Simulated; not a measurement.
# TePb (Fm-3m): optical mode 2 T1u, singlet against strain, fitted and tested on a withheld row

System: TePb (Fm-3m), 1 Te and 1 Pb in the cell. From the study “TePb (Fm-3m): modes against biaxial strain in the (001) plane”.

Method: DFT LDA, scalar-relativistic, plane waves, PAW; PAW set soft_1. Settings shared by all rows: cutoff 420 eV. 4 further members of the series met a limit of time or did not converge and are missing. With the field response the log warns that the k mesh is coarse for the force constants too, so the frequencies are to be taken as unconverged. These are harmonic frequencies at zero temperature: anharmonic shifts, linewidths and thermal expansion are left out. Spin-orbit coupling is left out, which can matter for the heavy elements here. The PAW files were made for PBE; the program adapts parts of them to the functional of the run, but their partial waves stay those of PBE, an approximation that was not tested in this session.

Without the LO-TO term; optical modes are counted from below at rest and tracked from member to member by their patterns, and modes that stay within 0.3 cm⁻¹ of each other stand once; labels, where given, are those at rest; the edges not held and the atoms are relaxed in each cell.

Results; the value marked ? is withheld:

```tsv
strain (%)	optical mode 2 T1u, singlet (cm⁻¹)
-2	43.94
-1	46.05
0	47.46
1	?
2	48.74
```

In doubt: the program warns that the response may not be converged on this k-mesh (in some of the runs), which bears on the force constants and all frequencies.

What optical mode 2 T1u, singlet should the row at strain = 1 % hold? Fit a suitable law to the other rows.

**Law.** A mode that keeps its pattern shifts smoothly with strain, linearly at first; a parabola holds the slope and its change. In symbols, ω = c0 + c1 x + c2 x², x in %, with optical mode 2 T1u, singlet in cm⁻¹.

**Fit.** Least squares on 4 rows gives c0 = 47.4905, c1 = 1.1949 and c2 = -0.28636.

```tsv
strain (%)	computed	fit	computed − fit
-2	43.94	43.955	-0.015
-1	46.05	46.009	0.041
0	47.46	47.490	-0.030
2	48.74	48.735	0.005
```

At zero strain the mode shifts by 1.19 cm⁻¹, or 2.52 %, for each percent of strain.

**Prediction.** At strain = 1 % the law predicts 48.399 cm⁻¹. The computed value is 48.32 cm⁻¹, 0.079 below the prediction (0.2 % of it). The row lies between fitted rows, so this is an interpolation.

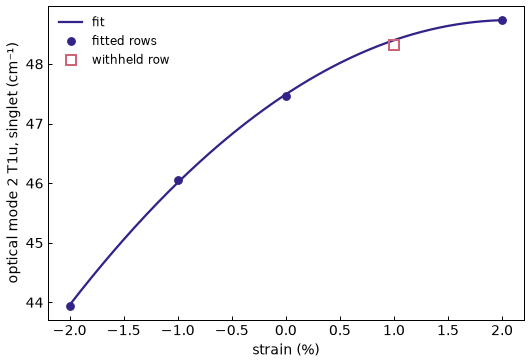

The rows, the fitted law and the withheld row.

Measured cost of this study's runs, whether or not they are used above (LDA, TePb, 2 atoms, cutoff 420 eV), all on 4 threads of Arm Neoverse N1, shared host:

| run | k-mesh | runs | wall time |
| --- | --- | --- | --- |
| cell relaxation | 8×8×8 | 1 | 4.8 s |
| cell relaxation | 10×10×10 | 1 | 5.4 s |
| cell relaxation | 20×20×20 | 5 | 19 to 76 s each |
| DFPT phonons | 20×20×20 | 5 | 6.1 to 28 min each |

[Logs are printed without paths, hosts, clocks, repeated set-up lines and the standing remarks that a program may print on its own settings, such as how far it seeks lower states.]

[Hosts, paths, dates, database ids (printed as entryN), source tags and the programs' standing remarks are cut or masked in the printed files.]
